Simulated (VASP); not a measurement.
# Dielectric calculation of Ga2O3 (part 1 of 2)

- system: Ga2O3 (10 atoms in the cell)
- method: Kohn-Sham DFT of a periodic cell, PBE, VASP PAW PBE potentials, recommended, no spin polarisation (VASP 6.6.1)

The structure derives from an entry of the Crystallography Open Database. It belongs to a series of runs on one base structure; here: grid = ENCUT=500 k=3x3x2 EDIFF=1e-08 PREC=Accurate LREAL=False SIGMA=0.01.

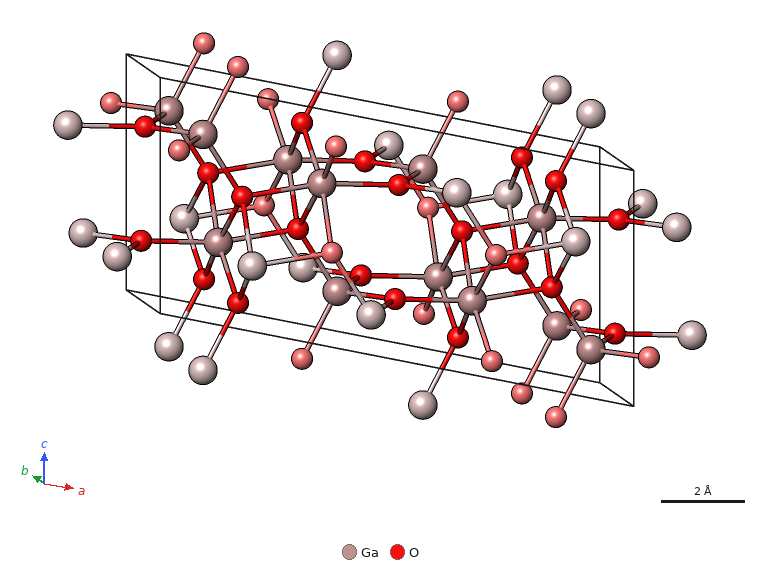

**Figure 1.** The structure (ball-and-stick view of the cell 2 times as large as that of the calculation, set on its symmetry axes, seen slightly off an axis; neighbours outside the cell are drawn fainter). Near neighbours in the crystal (not all of them lie inside the picture): Ga has 6 O at 1.94 to 2.07 Å; Ga has 4 O at 1.83 to 1.86 Å; O has 3 Ga at 1.83 to 1.94 Å; O has 4 Ga at 1.86 to 2.07 Å.

### INCAR
```
SYSTEM = Ga2O3
ALGO = Normal ; EDIFF = 1E-8
ENCUT = 500 ; GGA = PE
ISIF = 2 ; ISMEAR = 0
LASPH = .True. ; LCHARG = .False.
LEPSILON = .True. ; LREAL = .False.
LWAVE = .False. ; NELM = 100
PREC = Accurate ; SIGMA = 0.01
```

### KPOINTS
```
k-points
0
Gamma
  3 3 2
  0 0 0
```

### POSCAR
```
Ga2O3
1.0
    6.1070000000     -1.5185500000      0.0000000000
    6.1070000000      1.5185500000      0.0000000000
   -1.3859888959      0.0000000000      5.6300087380
Ga O
4 6
Direct
    0.3413400000      0.3413400000      0.6859800000
    0.6586600000      0.6586600000      0.3140200000
    0.9095000000      0.9095000000      0.2054000000
    0.0905000000      0.0905000000      0.7946000000
    0.5041000000      0.5041000000      0.7434000000
    0.4959000000      0.4959000000      0.2566000000
    0.8267000000      0.8267000000      0.4368000000
    0.1733000000      0.1733000000      0.5632000000
    0.8355000000      0.8355000000      0.8902000000
    0.1645000000      0.1645000000      0.1098000000
```

Run on 1 thread of Intel Xeon (Granite Rapids), 64 GiB of memory available, shared host.

Launch command:
```bash
cat potpaw_PBE.64/Ga_d/POTCAR potpaw_PBE.64/O/POTCAR > POTCAR
mpirun -np 1 vasp_std > vasp.out
```

### OSZICAR
```
N       E                     dE             d eps       ncg     rms          rms(c)
DAV:   1     0.118933317742E+04    0.11893E+04   -0.39920E+04   960   0.305E+03
DAV:   2     0.166009045804E+03   -0.10233E+04   -0.98453E+03   920   0.796E+02
DAV:   3    -0.496725102903E+02   -0.21568E+03   -0.21084E+03   936   0.256E+02
DAV:   4    -0.683291343912E+02   -0.18657E+02   -0.18511E+02  1092   0.780E+01
DAV:   5    -0.687353124473E+02   -0.40618E+00   -0.40494E+00  1044   0.121E+01    0.178E+01
DAV:   6    -0.592267070389E+02    0.95086E+01   -0.36538E+01  1536   0.662E+01    0.490E+00
DAV:   7    -0.594217815643E+02   -0.19507E+00   -0.34989E+00   916   0.104E+01    0.348E+00
DAV:   8    -0.594044465552E+02    0.17335E-01   -0.58035E-01  1264   0.755E+00    0.123E+00
DAV:   9    -0.593707851426E+02    0.33661E-01   -0.15755E-01  1324   0.499E+00    0.281E-01
DAV:  10    -0.593717754478E+02   -0.99031E-03   -0.23103E-02  1284   0.140E+00    0.147E-01
[... 124 further cycles ...]
RMM:   5    -0.113384855103E+01   -0.16982E-01   -0.18005E-03  1681   0.218E-01    0.457E-02
RMM:   6    -0.113543990916E+01   -0.15914E-02   -0.24901E-04  1632   0.687E-02    0.226E-02
RMM:   7    -0.113673934345E+01   -0.12994E-02   -0.28919E-05  1487   0.331E-02    0.584E-03
RMM:   8    -0.113702274585E+01   -0.28340E-03   -0.80170E-06  1655   0.122E-02    0.162E-03
RMM:   9    -0.113707774473E+01   -0.54999E-04   -0.33710E-06  1611   0.481E-03    0.111E-03
RMM:  10    -0.113708245186E+01   -0.47071E-05    0.25003E-07  1674   0.190E-03    0.213E-04
RMM:  11    -0.113708550733E+01   -0.30555E-05    0.28146E-07  1642   0.705E-04    0.122E-04
RMM:  12    -0.113708493317E+01    0.57416E-06   -0.44032E-09  1678   0.288E-04    0.230E-05
RMM:  13    -0.113708511162E+01   -0.17845E-06   -0.35036E-08  1238   0.112E-04    0.186E-05
RMM:  14    -0.113708515562E+01   -0.43995E-07    0.15768E-08   799   0.655E-05    0.683E-06
```

### Parts of OUTCAR
```
SYSTEM = Ga2O3
   EDIFF = 1E-8
   ENCUT = 500
   GGA = PE
   ISIF = 2
   ISMEAR = 0
   LASPH = .True.
   LEPSILON = .True.
   LREAL = .False.
   NELM = 100
   PREC = Accurate

 Found      8 irreducible k-points:

 Following reciprocal coordinates:
            Coordinates               Weight
  0.000000  0.000000  0.000000      1.000000
  0.333333 -0.000000 -0.000000      4.000000
  0.333333  0.333333 -0.000000      2.000000
 -0.333333  0.333333  0.000000      2.000000
  0.000000  0.000000  0.500000      1.000000
  0.333333 -0.000000  0.500000      4.000000
   k-points           NKPTS =      8   k-points in BZ     NKDIM =      8   number of bands    NBANDS=     52
   number of dos      NEDOS =    301   number of ions     NIONS =     10
   total plane-waves  NPLWV =  96768
   dimension x,y,z NGX =    48 NGY =   48 NGZ =   42
   dimension x,y,z NGXF=    96 NGYF=   96 NGZF=   84
   ions per type =               4   6
   NGX,Y,Z   is equivalent  to a cutoff of  12.68, 12.68, 12.04 a.u.
   NGXF,Y,Z  is equivalent  to a cutoff of  25.36, 25.36, 24.08 a.u.
 SYSTEM =  Ga2O3
   PREC   = accura    normal or accurate (medium, high low for compatibility)
   ISTART =      0    job   : 0-new  1-cont  2-samecut
   ICHARG =      2    charge: 1-file 2-atom 10-const
   ISPIN  =      1    spin polarized calculation?
   LNONCOLLINEAR =      F non collinear calculations
   LSORBIT =      F    spin-orbit coupling
   LASPH  =      T    aspherical Exc in radial PAW
   ENCUT  =  500.0 eV  36.75 Ry    6.06 a.u.  11.47 11.47 10.57*2*pi/ulx,y,z
   NELM   =    100;   NELMIN=  2; NELMDL= -5     # of ELM steps
   EDIFF  = 0.1E-07   stopping-criterion for ELM
   LREAL  =      F    real-space projection
   EDIFFG = 0.1E-06   stopping-criterion for IOM
   NSW    =      0    number of steps for IOM
   IBRION =     -1    ionic relax: 0-MD 1-quasi-New 2-CG
   NFREE  =      0    steps in history (QN), initial steepest desc. (CG)
   ISIF   =      2    stress and relaxation
   ISYM   =      2    0-nonsym 1-usesym 2-fastsym
   POTIM  = 0.5000    time-step for ionic-motion
   TEBEG  =    0.0;   TEEND  =   0.0 temperature during run
   PSTRESS=    0.0 pullay stress
   NELECT =      88.0000    total number of electrons
   NUPDOWN=      -1.0000    fix difference up-down
   EMIN   =  10.00;   EMAX   =-10.00  energy-range for DOS
   EFERMI =   0.00;   METHOD = LEGACY
   ISMEAR =     0;   SIGMA  =   0.01  broadening in eV -4-tet -1-fermi 0-gaus
   EFERMI_NEDOS =   21; number of points for ismear=-14 and -15
   IALGO  =     38    algorithm
   IMIX   =      4    mixing-type and parameters
     AMIX     =   0.40;   BMIX     =  1.00
     AMIX_MAG =   1.60;   BMIX_MAG =  1.00
  volume/ion in A,a.u.               =      10.44        70.47
  Fermi-wavevector in a.u.,A,eV,Ry     =   1.546335  2.922150 32.533613  2.391153
  Thomas-Fermi vector in A             =   2.651586
   LORBIT       =      0    0 simple, 1 ext, 2 COOP (PROOUT), +10 PAW based schemes
   GGA     = PE    functional components
   LHFCALC =     F    Hartree Fock is set to
   AEXX    =    0.0000 exact exchange contribution
   IVDW    =     0    specifies the selected vdW correction
   LEPSILON=     T    determine dielectric tensor
   LRPA    =     F    only Hartree local field effects (RPA)
 non-spin polarized calculation
 Gauss-broadening in eV      SIGMA  =   0.01
  energy-cutoff  :      500.00
  volume of cell :      104.42
 maximum number of plane-waves:      2668
 NGX is ok and might be reduce to    48
   NGX = 23   NGY = 23   NGZ = 21

--------------------------------------- Ionic step        1  -------------------------------------------

 number of electron      88.0000029 magnetization

 E-fermi :   4.0081     XC(G=0): -11.6397     alpha+bet :-12.7042

 val. band max:        3.8934647465   @ k =   0.0000   0.0000   0.0000
 cond. band min:       6.3280730871   @ k =   0.0000   0.0000   0.0000
 fundamental gap:      2.4346083406
 Fermi energy:         4.0080700088

 k-point     1 :       0.0000    0.0000    0.0000
  band No.  band energies     occupation
      1     -15.0433      2.00000
      2     -13.8782      2.00000
      3     -13.8432      2.00000
      4     -13.7169      2.00000
      5     -13.2430      2.00000
      6     -13.2271      2.00000
      7      -8.9512      2.00000
      8      -8.9258      2.00000
      9      -8.9201      2.00000
     10      -8.8670      2.00000
     11      -8.7326      2.00000
     12      -8.7225      2.00000
     13      -8.7213      2.00000
     14      -8.7057      2.00000
     15      -8.6553      2.00000
     16      -8.5206      2.00000
     17      -8.5147      2.00000
     18      -8.5069      2.00000
     19      -8.4783      2.00000
     20      -8.4673      2.00000
     21      -8.4444      2.00000
     22      -8.4304      2.00000
     23      -8.3725      2.00000
     24      -8.2977      2.00000
     25      -8.1426      2.00000
     26      -8.1015      2.00000
     27      -3.1103      2.00000
     28      -2.0178      2.00000
     29      -0.8411      2.00000
     30      -0.2663      2.00000
     31       0.3809      2.00000
     32       1.2434      2.00000
     33       1.3395      2.00000
     34       1.6972      2.00000
     35       1.9396      2.00000
     36       2.0157      2.00000
     37       2.2841      2.00000
     38       2.3220      2.00000
     39       2.9593      2.00000
     40       3.2470      2.00000
     41       3.2577      2.00000
     42       3.4408      2.00000
     43       3.6350      2.00000
     44       3.8935      2.00000
     45       6.3281      0.00000
     46       9.6293      0.00000
     47      10.6602      0.00000
     48      10.6955      0.00000
     49      11.7170      0.00000
     50      12.6750      0.00000
     51      13.3227      0.00000
     52      13.3929      0.00000

 k-point     2 :       0.3333   -0.0000   -0.0000
  band No.  band energies     occupation
      1     -14.3102      2.00000
      2     -13.7483      2.00000
      3     -13.6411      2.00000
      4     -13.4876      2.00000
      5     -13.2368      2.00000
      6     -13.2287      2.00000
      7      -8.8528      2.00000
      8      -8.8119      2.00000
      9      -8.7897      2.00000
     10      -8.7805      2.00000
     11      -8.7427      2.00000
     12      -8.7011      2.00000
     13      -8.6830      2.00000
     14      -8.6615      2.00000
     15      -8.6230      2.00000
     16      -8.5878      2.00000
     17      -8.5822      2.00000
     18      -8.4706      2.00000
     19      -8.4577      2.00000
     20      -8.4426      2.00000
     21      -8.4151      2.00000
     22      -8.3447      2.00000
     23      -8.1095      2.00000
     24      -7.9954      2.00000
     25      -7.8526      2.00000
     26      -7.7324      2.00000
     27      -2.8032      2.00000
     28      -2.4112      2.00000
     29      -2.2243      2.00000
     30      -1.1587      2.00000
     31      -0.5641      2.00000
     32       0.2456      2.00000
     33       0.3582      2.00000
     34       0.4630      2.00000
     35       1.1912      2.00000
     36       1.2971      2.00000
     37       1.5272      2.00000
     38       1.9603      2.00000
     39       2.6863      2.00000
     40       2.7168      2.00000
     41       2.9238      2.00000
     42       3.1762      2.00000
     43       3.3067      2.00000
     44       3.8342      2.00000
     45       9.6492      0.00000
     46      10.0603      0.00000
     47      10.7263      0.00000
     48      11.6757      0.00000
     49      12.8260      0.00000
     50      13.1873      0.00000
     51      13.3448      0.00000
     52      14.0907      0.00000

 k-point     3 :       0.3333    0.3333   -0.0000
  band No.  band energies     occupation
      1     -14.8460      2.00000
      2     -14.3184      2.00000
      3     -13.8618      2.00000
      4     -13.4768      2.00000
      5     -13.2518      2.00000
      6     -13.2284      2.00000
      7      -8.9578      2.00000
      8      -8.9316      2.00000
      9      -8.9201      2.00000
     10      -8.8712      2.00000
     11      -8.7447      2.00000
     12      -8.7296      2.00000
     13      -8.7180      2.00000
     14      -8.6999      2.00000
     15      -8.6759      2.00000
     16      -8.6268      2.00000
     17      -8.5265      2.00000
     18      -8.5158      2.00000
     19      -8.5117      2.00000
     20      -8.5065      2.00000
     21      -8.4238      2.00000
     22      -8.4123      2.00000
     23      -8.3691      2.00000
     24      -8.3326      2.00000
     25      -8.2510      2.00000
     26      -7.6058      2.00000
     27      -3.0943      2.00000
     28      -2.2241      2.00000
     29      -0.9579      2.00000
     30       0.0253      2.00000
     31       0.8199      2.00000
     32       0.9042      2.00000
     33       1.1652      2.00000
     34       1.6670      2.00000
     35       1.9137      2.00000
     36       2.1152      2.00000
     37       2.3913      2.00000
     38       2.5834      2.00000
     39       2.7073      2.00000
     40       3.0042      2.00000
     41       3.2406      2.00000
     42       3.2643      2.00000
     43       3.3979      2.00000
     44       3.7953      2.00000
     45       7.6688      0.00000
     46       9.2677      0.00000
     47      10.0052      0.00000
     48      10.5738      0.00000
     49      11.8683      0.00000
     50      12.2916      0.00000
     51      13.1512      0.00000
     52      13.6353      0.00000
```
